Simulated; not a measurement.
# H on the O site in La₂O₃: how the atoms around it move

H on the O site in La₂O₃, a crystal with space group P3̄m1: charge state +1, in a supercell of 90 atoms. The atoms were relaxed with PBEsol.

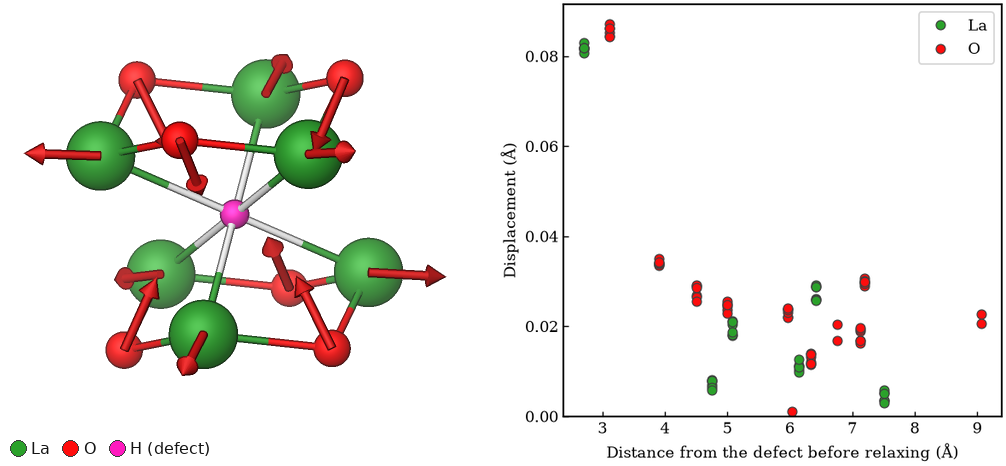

Left: the surroundings of the defect before relaxing, with arrows 17 times as long as the displacements. Right: how far each other atom moves.

The nearest neighbours of the H atom are six La. Their distance from it grows from 2.70 to 2.78 Å on average. The largest displacement of another atom is 0.09 Å; beyond 5.9 Å, half the shortest distance between a defect and its periodic image, no atom moves by more than 0.04 Å.

Cost of the run (relaxation of atoms, PBEsol, La36HO53, 90 atoms, charge +1, k-mesh 1×1×1, cutoff 420 eV): 4.8 min of wall time on 4 threads of Arm Neoverse V2, shared host.
